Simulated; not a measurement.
# The crystal structure of ZnGa₂S₄

ZnGa₂S₄, tetragonal, space group I4̄ (No. 82), with a = 5.260 Å and c = 10.332 Å. The picture shows the structure after relaxing cell and atoms with PBEsol.

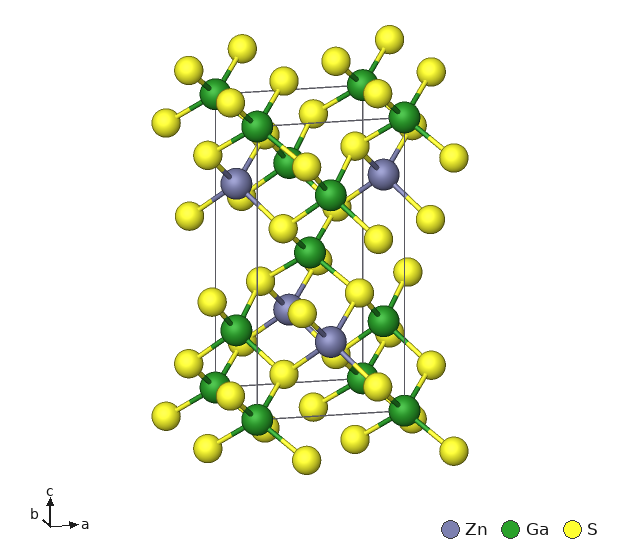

The frame is the conventional cell. Atoms beyond the cell are drawn where they complete the neighbours of those inside.

Each Zn has four S neighbours, 2.33 Å away, at the corners of a tetrahedron. Around each Ga lie four S, at the corners of a tetrahedron, 2.29 Å away. No two ZnS₄ tetrahedra have an atom in common. The GaS₄ tetrahedra share corners with one another. Each S is bound to two Ga and one Zn. The bonds link all atoms into one three-dimensional net.

With 2 formula units in a cell of 285.9 Å³ the density is 3.87 g/cm³. Whether ZnGa₂S₄ takes this structure at room conditions isn't tested here.

Cost of the run (cell relaxation, PBEsol, ZnGa2S4, 7 atoms, k-mesh 7×7×7, cutoff 420 eV): 29 s of wall time on 4 threads of Arm Neoverse V2, shared host.
